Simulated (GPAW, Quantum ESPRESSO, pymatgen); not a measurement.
# How much do settings and programs move the PBE cell of Titanium?, part 2 of 2

A determination of Titanium (Acta Geologica Sinica 87 1275 2013; from the Crystallography Open Database) has the symmetry P6_3/mmc by its coordinates and, in the standard setting, a = 2.9500 Å, c = 4.6860 Å; the temperature isn't stated. Of 1 other database entry left by a screen for date, conditions and known doubts (one for each paper, copies merged, outliers from papers on other subjects dropped), 1 agrees within 0.3 % on the edges; its volume differs by -0.1 %. An edge of 2.9536 Å at 298 K is reported in arxiv:2402.07147. The database also has entries of this formula in Im-3m, Fm-3m and P6/mmm, which weren't examined. The calculations give a static lattice, without the thermal and zero-point expansion that the measured cell holds, so a cell somewhat smaller than measured can be the better one. Before PBE is judged against this, how far do numerical settings and the program move its result?

Plane-wave DFT relaxations.

So far. Step 4 (PBE, cutoff 735 eV): PBE, cutoff 735 eV: volume error -1.5 %, against -1.5 % for PBE; the edges move by 0.00 % at most. Step 5 (PBE, k-mesh 10×10×5): PBE, k-mesh 10×10×5: volume error -1.6 %, against -1.5 % for PBE; the edges move by 0.12 % at most.

### 6. PBE, k-mesh 17×17×9

Level of this step: DFT, PBE, plane waves, GBRV 1.5 ultrasoft potentials, scalar-relativistic, no spin, cell and ions relaxed at zero pressure, no thermal or zero-point expansion (Quantum ESPRESSO).

This run takes the base input with another k-mesh, to see whether the cell has converged in Brillouin-zone sampling.

pw.in reads:

```
&control
  calculation = 'vc-relax'
  pseudo_dir = './'
  outdir = './tmp'
  disk_io = 'none'
  tstress = .true.
  tprnfor = .true.
  forc_conv_thr = 3.89e-04
  etot_conv_thr = 1.0e-4
  nstep = 60
/
&system
  ibrav = 0
  nat = 2
  ntyp = 1
  ecutwfc = 40
  ecutrho = 240
  occupations = 'smearing'
  smearing = 'fd'
  degauss = 0.00367
/
&electrons
  conv_thr = 1.0e-08
  mixing_beta = 0.4
  electron_maxstep = 120
/
&ions
/
&cell
  press_conv_thr = 0.15
/
ATOMIC_SPECIES
  Ti 47.867 ti_pbe_v1.4.uspp.F.UPF
CELL_PARAMETERS angstrom
  2.95000000 0.00000000 0.00000000
  -1.47500000 2.55477494 0.00000000
  0.00000000 0.00000000 4.68600000
ATOMIC_POSITIONS crystal
  Ti 0.33333333 0.66666667 0.25000000
  Ti 0.66666667 0.33333333 0.75000000
K_POINTS automatic
  17 17 9 0 0 0
```

Command:

```
OMP_NUM_THREADS=1 mpirun -n 4 pw.x -nk 4 -in pw.in > pw.x.log
```

Log:

```text
[banner, memory and clock lines left out]
Program PWSCF v.7.5 starts

          URL

     Message from routine setup:
     using ibrav=0 with symmetry is DISCOURAGED, use correct ibrav instead

     G-vector sticks info

     bravais-lattice index     =            0
     lattice parameter (alat)  =       5.5747  a.u.
     unit-cell volume          =     238.3272 (a.u.)^3
     number of atoms/cell      =            2
[...]
Computing stress (Cartesian axis) and pressure

     negative rho (up, down):  2.427E-03 0.000E+00
          total   stress  (Ry/bohr**3)                   (kbar)     P=       -0.09
[...]
0.00000000  -0.00000058   0.00000000            0.00       -0.09        0.00
   0.00000000   0.00000000  -0.00000074            0.00        0.00       -0.11

     Message from routine punch:
     Nothing written, as per user request (disk_io='none')

     [... timings left out ...]
[key lines of the parts left out:]
!    total energy              =    -238.50176514 Ry
the Fermi energy is    13.3869 ev
convergence has been achieved in  14 iterations
```

Elapsed: 76 s, on 4 MPI ranks of Arm Neoverse V1, shared host; peak memory 0.28 GiB; 5.1 min of CPU time.

Conventional cell: a = 2.9395 Å (-0.36 %), c = 4.6482 Å (-0.81 %); volume 17.392 Å³ an atom.

PBE, k-mesh 17×17×9: volume error -1.5 %, against -1.5 % for PBE; the edges move by 0.09 % at most.

### 7. PBE (GPAW)

Another program, GPAW, with other potentials tests how much of the PBE result belongs to the implementation.

run.py reads:

```python
from ase import Atoms
from ase.constraints import FixSymmetry
from ase.filters import FrechetCellFilter
from ase.optimize import BFGS
from ase.parallel import parprint
from gpaw import GPAW, PW, FermiDirac

atoms = Atoms(["Ti", "Ti"],
              cell=[[2.95, 0.0, 0.0], [-1.475, 2.55477494, 0.0], [0.0, 0.0, 4.686]],
              scaled_positions=[[0.33333333, 0.66666667, 0.25], [0.66666667, 0.33333333, 0.75]],
              pbc=True)
atoms.calc = GPAW(mode=PW(700), xc="PBE", kpts={"size": (13, 13, 7), "gamma": True},
                  occupations=FermiDirac(0.05), convergence={"density": 1e-6}, maxiter=150, txt="gpaw.txt")
atoms.set_constraint(FixSymmetry(atoms))
opt = BFGS(FrechetCellFilter(atoms), trajectory="relax.traj")
done = opt.run(fmax=0.01, steps=60)
parprint("converged:", done)
parprint("cell:", atoms.cell.cellpar().round(5))
parprint("pressure (GPa): %.3f" % (-atoms.get_stress()[:3].mean() * 160.21766))
```

Command:

```
OMP_NUM_THREADS=1 mpirun -n 4 gpaw python run.py > run.log
```

Log:

```text
Step     Time          Energy          fmax
BFGS:    0 --:--:--      -13.394058        0.259292
BFGS:    1 --:--:--      -13.395077        0.196928
BFGS:    2 --:--:--      -13.394972        0.012706
BFGS:    3 --:--:--      -13.395002        0.013505
BFGS:    4 --:--:--      -13.395105        0.008397
converged: True
cell: [  2.93524   2.93524   4.64831  90.       90.      120.     ]
pressure (GPa): -0.037
```

Conventional cell: a = 2.9352 Å (-0.50 %), c = 4.6483 Å (-0.80 %); volume 17.341 Å³ an atom.

PBE (GPAW): volume error -1.8 %, against -1.5 % for PBE; the edges move by 0.10 % at most.

### 8. PBE (QE, PseudoDojo)

Quantum ESPRESSO runs PBE again with another set of potentials, PseudoDojo 0.4.1 norm-conserving, and a cutoff of 1143 eV that wasn't tested.

pw.in, as its differences from that of step 6:

```diff
@@ -15,4 +15,4 @@
   ntyp = 1
-  ecutwfc = 40
-  ecutrho = 240
+  ecutwfc = 84
+  ecutrho = 336
   occupations = 'smearing'
@@ -32,3 +32,3 @@
 ATOMIC_SPECIES
-  Ti 47.867 ti_pbe_v1.4.uspp.F.UPF
+  Ti 47.867 Ti.upf
 CELL_PARAMETERS angstrom
@@ -41,2 +41,2 @@
 K_POINTS automatic
-  17 17 9 0 0 0
+  13 13 7 0 0 0
```

Command:

```
OMP_NUM_THREADS=1 mpirun -n 4 pw.x -nk 4 -in pw.in > pw.x.log
```

Log:

```text
[banner, memory and clock lines left out]
Program PWSCF v.7.5 starts

          URL

     Message from routine setup:
     using ibrav=0 with symmetry is DISCOURAGED, use correct ibrav instead

     G-vector sticks info

     bravais-lattice index     =            0
     lattice parameter (alat)  =       5.5747  a.u.
     unit-cell volume          =     238.3272 (a.u.)^3
     number of atoms/cell      =            2
[...]
Total force =     0.000000     Total SCF correction =     0.000000

     Computing stress (Cartesian axis) and pressure

          total   stress  (Ry/bohr**3)                   (kbar)     P=       -0.05
[...]
-0.00000000  -0.00000034  -0.00000000           -0.00       -0.05       -0.00
   0.00000000   0.00000000  -0.00000042            0.00        0.00       -0.06

     Message from routine punch:
     Nothing written, as per user request (disk_io='none')

     [... timings left out ...]
[key lines of the parts left out:]
!    total energy              =    -237.42156223 Ry
the Fermi energy is    13.3751 ev
convergence has been achieved in  13 iterations
```

The job ended after 1.9 min (4 MPI ranks; peak memory 0.29 GiB).

Conventional cell: a = 2.9396 Å (-0.35 %), c = 4.6545 Å (-0.67 %); volume 17.416 Å³ an atom.

PBE (QE, PseudoDojo): volume error -1.4 %, against -1.5 % for PBE; the edges move by 0.04 % at most.

### 9. Side by side

```tsv
run	Δa (%)	Δc (%)	c/a	ΔV (%)	wall time
PBE	-0.40	-0.71	1.5835	-1.5	37 s
PBE, k-mesh 6×6×4	-0.79	+0.07	1.6021	-1.5	14 s
PBE, cutoff 735 eV	-0.40	-0.71	1.5834	-1.5	58 s
PBE, k-mesh 10×10×5	-0.38	-0.83	1.5812	-1.6	20 s
PBE, k-mesh 17×17×9	-0.36	-0.81	1.5813	-1.5	76 s
PBE (GPAW)	-0.50	-0.80	1.5836	-1.8	-
PBE (QE, PseudoDojo)	-0.35	-0.67	1.5834	-1.4	1.9 min
```

The measured c/a is 1.5885. Quantum ESPRESSO times are on 4 MPI ranks of Arm Neoverse V1, shared host.

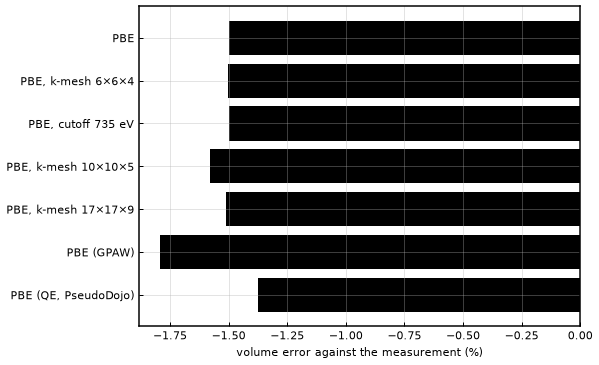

Volume error of each run; bars to the left are cells smaller than measured.

### 10. What came out

```
measured volume                  : 17.658 Å³ an atom
PBE, base settings               : 17.393 Å³ an atom (-1.5 %)
range over the runs of the table : -1.8 to -1.4 %
```

In words: Among the runs of the table, settings and programs move the PBE volume by 0.3 points at most (PBE (GPAW)) and single edges by 0.78 %, against a volume error of -1.5 % in the base run. A denser mesh and a higher cutoff move no edge by more than 0.10 %. Across programs and their potentials the volume differs by -0.3 points (PBE (GPAW)) and +0.1 points (PBE (QE, PseudoDojo)); their own cutoffs and meshes weren't tested, so this compares set-ups and not programs. Thermal and zero-point motion add to the measured volume, from a few tenths of a percent in stiff or open networks to a few percent in soft salts, soft metals and crystals of the lightest elements. A static lattice lacks it, so the fair target lies below the measured volume, by an amount that wasn't calculated. The series held 12 more runs that this account leaves out, of which 2 used unsound settings on purpose. Their results may lie outside the ranges given here.

[Logs are printed without paths, hosts, clocks, repeated set-up lines and the standing remarks that a program may print on its own settings, such as how far it seeks lower states.]

[Hosts, paths, dates, database ids (printed as entryN), source tags and the programs' standing remarks are cut or masked in the printed files.]

[Quantum ESPRESSO's closing line is left out.]
